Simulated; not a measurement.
# Na2WO4 (Fd-3m): H_i (bond centre, by O), q = 0, part 2 of 2

How does the lattice of Na2WO4 (Fd-3m) respond to H_i (bond centre, by O) at charge 0, and which states lie at the filling edge? The model is a cell of 56 host atoms with 1 H put in.

Plane-wave PAW DFT, PBEsol; relaxation and single points of a defect supercell.

So far: Starting point; Geometry, PBEsol.

### Step 2. Geometry, PBEsol (continued)

Level of this step: plane-wave PAW DFT, PBEsol; relaxation of all atoms of a defect supercell.

The steps of the relaxation:

| step | energy less that of the first step (eV) | largest force component (eV/Å) |
| --- | --- | --- |
| 1 | 0.0000 | 51.8994 |
| 2 | -15.8392 | 11.5464 |
| 3 | -19.2528 | 5.0065 |
| 4 | -20.5755 | 1.5904 |
| 5 | -20.8099 | 1.2833 |
| 6 | -21.0049 | 1.4735 |
| 7 | -21.1257 | 1.9247 |
| 8 | -21.2748 | 2.4314 |
| 9 | -21.5857 | 2.4375 |
| 10 | -21.9671 | 2.5230 |
| 11 | -22.2339 | 2.1595 |
| 12 | -22.4849 | 1.1215 |
| 13 | -22.5489 | 0.4124 |
| 14 | -22.5977 | 0.1359 |
| 15 | -22.6012 | 0.1327 |
| 16 | -22.6027 | 0.0321 |
| 17 | -22.6029 | 0.0100 |

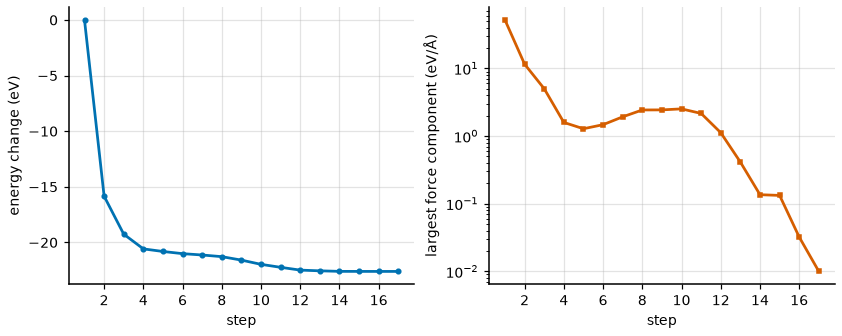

Energy and largest force along the relaxation.

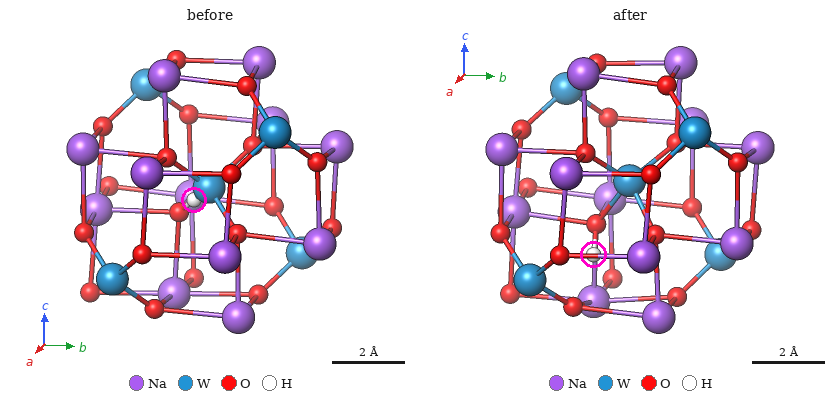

Before and after: the atoms that start within 5 Å of the centre. H57, which moves most, is ringed if it is among them.

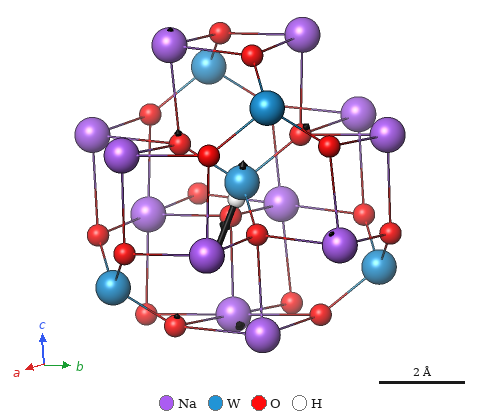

Displacements in the relaxation from the typed sites near the centre, scaled, the mean shift taken out; the longest in the cell stands for 1.58 Å.

The atoms that moved most (Å, from the sites as typed, ahead of the random displacement, the mean shift of all atoms taken out):

| atom | dx | dy | dz | length |
| --- | --- | --- | --- | --- |
| H57 | 0.509 | -0.418 | -1.433 | 1.577 |
| O53 | 0.317 | 0.016 | -0.208 | 0.380 |
| Na9 | -0.188 | -0.012 | -0.206 | 0.279 |
| W24 | 0.029 | 0.047 | 0.257 | 0.263 |
| O47 | 0.035 | 0.000 | 0.190 | 0.193 |
| O42 | 0.003 | 0.126 | 0.141 | 0.189 |
| O31 | -0.080 | -0.017 | 0.110 | 0.137 |
| Na3 | 0.004 | 0.015 | 0.101 | 0.102 |

The largest force component ends at 0.0100 eV/Å, within the tolerance of 0.02 eV/Å. The energy fell by 22.60 eV, counted from the randomly displaced start.

Neighbours of H57 at the end:

| atom | distance (Å) |
| --- | --- |
| O53 | 1.004 |
| O31 | 1.745 |
| Na9 | 2.136 |
| O52 | 2.348 |
| W24 | 2.420 |
| W19 | 2.686 |
| Na16 | 2.757 |
| Na5 | 2.844 |
| O35 | 2.848 |
| O26 | 2.859 |

### Step 3. Single point on the relaxed structure

Defect states can disperse in a cell of this size, so the energy is taken again at a 2×2×2 shifted mesh, on the relaxed structure. This run also reports how far each state near the gap is spread, and the spin density at the nuclei.

The sampling is now a 2×2×2 shifted mesh.

Input file q0_M1.point/input.yaml:

```yaml
crystal:
  checkpoint: "../q0_M1.relax.run"
  host: checkpoint
basis:
  ecutwfc: 420
  xc_grid: 2
hamiltonian:
  xc: pbesol
kpoints:
  mp_grid: { grid: [2, 2, 2], shift: [0.5, 0.5, 0.5] }
magnetization:
  spin_polarized: true
  initial_magnetization: 1
  spin_locking: { lock_magnetization: hard }
scf:
  occupations: { method: fermi_dirac, width: 0.01 }
  max_iter: 100
output:
  forces: true
  eigenvalues: true
  charged_corrections:
    epsilon: 2.87
    static_epsilon: 6.09
    defect_position: [0.442943, 0.442943, 0.442943]
  eigenstates: { localisation: true }
  populations: true
  efg: {}
checkpoint:
  read: "../q0_M1.relax.run"
  write: "../q0_M1.point.run"
  compress: false
  write_wavefunctions: false
  write_every: 100000
```

On the command line:

```bash
dft run input.yaml --threads 4 --pin off --max-ram 7536MiB --backend cpu --events-out ev --progress --plain --runs-dir out
```

Numbers of over 12 decimals in the logs are rounded to 6 here.

The program printed:

```text
[...]
crystal.checkpoint: the structure is that of <dir>, a `relax` run, at its step 17: its result, under pbesol at a charge of 0 e; 57 atoms read, 0 with a starting moment; crystal.structure_sha256 for this input is
W: output.efg is read without spin–orbit coupling, which moves field gradients at and beside such atoms by some per cent and up to a factor of two; PAW files take it under magnetization.noncollinear and magnetization.spin_orbit
[...]
Crystal: 57 atoms, lattice volume = 755.835 Å³
Basis set: ecut = 420 eV, 14771 PW (Γ), exchange–correlation on 128×128×128 points (8 copies of the dense FFT grid, shifted against one another)
Bands: 282, of which v1, the nominal top of the filled ones, is band 225 counted from 1 (224 counted from 0)
Symmetry: 1 space group operations
[...]
k-points: 4 of 8 (time reversal used)
[...]
Stability of the state it starts from, as read at its close in the collinear treatment: not read negative (Ritz values of 1 − χ₀K, real part plus size of imaginary part, from 1.1 to 1.1, by its mixing steps under no symmetry); [...]
Starting moments: Σ|m| = 1 μB on 57 of 57 sites; this step starts from the density that it was given
[...]
iter 1 solved again at ethr=5.17e-7 eV; its pass at ethr=3.10e-3 eV (dr2=2.32e-3 eV) is discarded
[...]
SCF iter   7: F=-123666.969423 eV  HF=-123666.969423 eV  |F-HF|=1.16e-10  |Δ(HF+E_count)|=   3.11e-9  Δρ=3.28e-7 (↑3.28e-7 ↓3.20e-7)  dr2=2.35e-9  dr2_m=1.99e-10  M=1.000 μB ∫|m|=1.098 μB  ethr=5.93e-12  ⟨swp⟩=3.1  Hψ=4584  notcnv=0
SCF 1 converged in 7 iterations: F = -123666.969423 eV  dr2 = 2.35e-9
[...]
SCF converged after 7 iterations
[...]
Magnetization: 1.0000 μB (225.0000 up, 224.0000 down)
Absolute magnetization: 1.1005 μB (∫|ρ↑−ρ↓|, with the PAW one-centre terms)
[...]
Per-site moments (μB) at R_I (Å): [(0.000214704, 0.965179), (8.369408035981832e-5, 0.979447), (2.4500264132393518e-5, 0.948110), [... 54 left out ...]
Free energy (F): -123666.969423 eV
[...]
Internal energy: -123666.969423 eV  (E = F + TS)
E sigma→0 (E₀):  -123666.969423 eV
Fermi energy:    8.665740 (↑ 8.842638, ↓ 6.857180) eV
[...]
--- Forces (eV/Å), atoms counted from 1 ---
  atom   1  Na    -0.00171613    -0.00126288     0.00036602
  atom   2  Na    -0.00084063    -0.00004580    -0.00018141
  [... 2 atoms left out ...]
  atom   5  Na     0.00200294    -0.00037310     0.00055318
  [... 3 atoms left out ...]
  atom   9  Na    -0.00283676    -0.00081796     0.00137239
  [... 14 atoms left out ...]
  atom  24  W      0.01846725     0.01359688     0.00080877
  [... 6 atoms left out ...]
  atom  31  O      0.00935375    -0.00472284     0.00273883
  [... 10 atoms left out ...]
  atom  42  O      0.00069063    -0.01274429    -0.00318933
  [... 4 atoms left out ...]
  atom  47  O     -0.01002235     0.00280991    -0.00464863
  [... 4 atoms left out ...]
  atom  52  O     -0.00549072    -0.00851039     0.00044330
  atom  53  O     -0.00462912    -0.00080669     0.00293197
  [... 3 atoms left out ...]
  atom  57  H      0.00281974     0.00377637     0.00437123
  max |Σ_I F_I| component: 1.52e-4 eV/Å
--- PAW observables at the nuclei: V_zz in 10²¹ V/m², potentials from the cell's mean, atoms counted from 1 ---
  atom   1  Na V_zz =    +1.105915   η = 0.4847   by run symmetry: allowed
            electrostatic potential = -979.633361 V   contact ρ = 5875.982380 e/Å³   contact ρ_s (e/Å³): all electrons +0.009156, valence +0.008966
  [... 6 lines on atoms farther from the defect left out ...]
  atom   5  Na V_zz =    +0.959017   η = 0.0858   by run symmetry: allowed
[...]
atom   9  Na V_zz =    +0.723459   η = 0.6263   by run symmetry: allowed
[...]
atom  24  W  V_zz =   +29.201774   η = 0.7623   by run symmetry: allowed
[...]
atom  31  O  V_zz =    +2.088308   η = 0.8841   by run symmetry: allowed
[...]
atom  42  O  V_zz =    -1.948155   η = 0.5973   by run symmetry: allowed
[...]
atom  47  O  V_zz =    +2.492147   η = 0.7908   by run symmetry: allowed
[...]
atom  52  O  V_zz =    +3.477176   η = 0.8843   by run symmetry: allowed
[...]
atom  53  O  V_zz =    +8.509941   η = 0.8159   by run symmetry: allowed
[...]
atom  57  H  V_zz =    +2.931635   η = 0.1272   by run symmetry: allowed
[...]
--- Band table (eV; the first three rows and the last of 8) ---
[...]
[... further k-points left out ...]
--- Löwdin populations: 57 sites ---
  site symbol       q [e]    m [muB]
     0     Na      8.2625     0.0032
     1     Na      8.2621     0.0004
  [... 2 atoms left out ...]
     4     Na      8.2657     0.0016
  [... 3 atoms left out ...]
     8     Na      8.2565     0.0022
  [... 14 atoms left out ...]
    23      W     12.4827     0.6888
  [... 6 atoms left out ...]
    30      O      6.7387     0.0024
  [... 10 atoms left out ...]
    41      O      6.7486    -0.0019
  [... 4 atoms left out ...]
    46      O      6.7356    -0.0139
  [... 4 atoms left out ...]
    51      O      6.7915     0.1390
    52      O      6.7521     0.0164
  [... 3 atoms left out ...]
    56      H      0.6717     0.0233
  spilling = 0.004665 (of n_electrons = 449.000000)
```

The job ended after 1.7 min (4 threads of Arm Neoverse V2, shared host; peak memory 4.3 GiB).

The column dr2 measures how far the density is from self-consistency, as an energy; F and HF (Harris–Foulkes) agree once it is small.

Under PBEsol at a 2×2×2 shifted mesh the largest force component on this structure is 0.02 eV/Å.

States next to the filling edge at the first k-point, on the run's own zero (eigenstates.tsv). The participation number counts the atoms that a state is spread over, of 57; bands count from 0.

| spin | band | energy (eV) | occupation | participation | largest share on | share |
| --- | --- | --- | --- | --- | --- | --- |
| down | 218 | 4.263 | 1.00 | 21.8 | O40 | 0.09 |
| down | 219 | 4.301 | 1.00 | 22.4 | O26 | 0.07 |
| down | 220 | 4.324 | 1.00 | 20.4 | O32 | 0.11 |
| down | 221 | 4.330 | 1.00 | 24.2 | O36 | 0.08 |
| down | 222 | 4.580 | 1.00 | 3.4 | O52 | 0.51 |
| down | 223 | 4.606 | 1.00 | 3.2 | O52 | 0.54 |
| down | 224 | 9.109 | 0.00 | 4.8 | W24 | 0.43 |
| down | 225 | 9.591 | 0.00 | 6.9 | W19 | 0.35 |
| down | 226 | 9.601 | 0.00 | 7.4 | W19 | 0.33 |
| down | 227 | 9.646 | 0.00 | 12.6 | W22 | 0.18 |
| down | 228 | 9.668 | 0.00 | 16.1 | W17 | 0.15 |
| up | 219 | 4.296 | 1.00 | 22.9 | O50 | 0.07 |
| up | 220 | 4.309 | 1.00 | 20.3 | O32 | 0.11 |
| up | 221 | 4.326 | 1.00 | 24.1 | O36 | 0.07 |
| up | 222 | 4.423 | 1.00 | 7.0 | O52 | 0.33 |
| up | 223 | 4.545 | 1.00 | 3.4 | O52 | 0.51 |
| up | 224 | 8.234 | 1.00 | 3.6 | W24 | 0.49 |
| up | 225 | 9.458 | 0.00 | 3.9 | W24 | 0.47 |
| up | 226 | 9.564 | 0.00 | 5.9 | W19 | 0.38 |
| up | 227 | 9.597 | 0.00 | 7.8 | W19 | 0.32 |
| up | 228 | 9.642 | 0.00 | 12.6 | W22 | 0.18 |
| up | 229 | 9.668 | 0.00 | 15.8 | W17 | 0.15 |

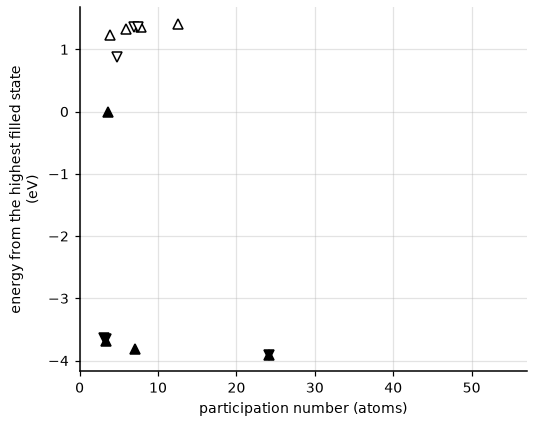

States next to the filling edge at the first k-point: energy against spread. Filled marks are occupied, open marks empty; triangles up and down are the spins.

Under PBEsol at the first k-point of a 2×2×2 shifted mesh, the highest filled state is spin up, spread over 4 of 57 atoms, and the lowest empty one, 0.88 eV above it, is spin down, spread over 5 of 57 atoms.

Valence electrons by atom (Löwdin), nearest atoms first, with the excess over far atoms of the same element, which can also hold differences between inequivalent host sites (the log counts sites from 0):

| atom | distance from the centre (Å) | electrons | excess |
| --- | --- | --- | --- |
| O53 | 0.89 | 6.752 | 0.018 |
| W24 | 1.11 | 12.483 | 0.213 |
| H57 | 1.57 | 0.672 | - |
| O52 | 2.17 | 6.792 | 0.057 |
| O47 | 2.42 | 6.736 | 0.001 |
| O42 | 2.44 | 6.749 | 0.014 |
| Na1 | 3.00 | 8.263 | -0.002 |
| Na5 | 3.04 | 8.266 | 0.001 |

The largest moments in the atoms' spheres: W24 0.22, O52 0.10, O47 -0.02, H57 0.01, O29 0.01, O42 -0.01 μB.

Contact couplings A = (2/3) μ0 ge μB gN μN ρs / (2S h), for each element's most abundant magnetic isotope:

| atom | isotope | distance from the centre (Å) | contact spin density (e/Å³) | A (MHz) |
| --- | --- | --- | --- | --- |
| W24 | 183W | 1.11 | 14.9 | 416.9 |
| O53 | 17O | 0.89 | 1.06 | -95.4 |
| H57 | 1H | 1.57 | 0.0857 | 56.8 |
| Na16 | 23Na | 3.66 | 0.108 | 18.9 |
| O52 | 17O | 2.17 | 0.205 | -18.4 |
| O31 | 17O | 3.25 | 0.183 | -16.4 |
| O29 | 17O | 3.37 | 0.109 | -9.8 |
| W17 | 183W | 3.68 | 0.313 | 8.7 |
| O25 | 17O | 3.36 | 0.0942 | -8.5 |
| Na9 | 23Na | 3.26 | 0.0454 | 8.0 |

From the caveats of place-levels on the PBEsol run of this state at a 2×2×2 shifted mesh, each cut to its opening words:

- charge 0 (1 μB): its displacements don't fall off away from the defect: farther atoms stand 0.032 Å off the host's places

### Step 4. Summary of results

* charge: 0
* total moment: 1.00 μB, locked in the input
* energy gained in the first finished relaxation of this state as set up: 22.60 eV, from the start as set up
* largest displacement from the places given at the start: 1.58 Å
* neighbours of H57: O 1.00, O 1.74, Na 2.14, O 2.35, W 2.42, W 2.69 Å
* highest filled state at the first k-point: spin up, spread over 4 of 57 atoms
* lowest empty state at the first k-point: 0.88 eV above it, spin down, spread over 5 of 57 atoms
* largest contact hyperfine coupling: 417 MHz (183W, W24)

In words: At charge 0 the cell relaxes by 22.60 eV from its start (a figure that depends in part on that start) in its first finished relaxation; after the last one (PBEsol) atoms stand up to 1.58 Å from the places given at the start; at the first k-point the highest filled state is spread over 4 of 57 atoms and the lowest empty one lies 0.88 eV above it. place-levels (PBEsol) holds charge 0 at 1 μB, and puts (+1/0) at 3.77 eV and (0/−1) at 4.33 eV above the valence top, with a gap of 4.98 eV. The energy fell by 22.603 eV from the randomly displaced start; against the sites as typed, H57 ends farthest off, by 1.58 Å, once the mean shift is taken out. H57 ends 1.57 Å from where it was put, so the defect's name tells the start alone. What this leaves open: PBEsol makes the gap too small and tends to spread out bound carriers; spin–orbit coupling, which can matter with heavy atoms, is left out.

[Logs are printed without paths, hosts, clocks, repeated set-up lines and the standing remarks that a program may print on its own settings, such as how far it seeks lower states.]

[Hosts, paths, dates, database ids (printed as entryN), source tags and the programs' standing remarks are cut or masked in the printed files.]

[A defect's name tells the site on which it was built; relaxed atoms can leave that site.]

[For some hosts the program warned that the k-mesh of the response run may be too coarse for force constants and the static dielectric constant; such warnings are not shown here.]
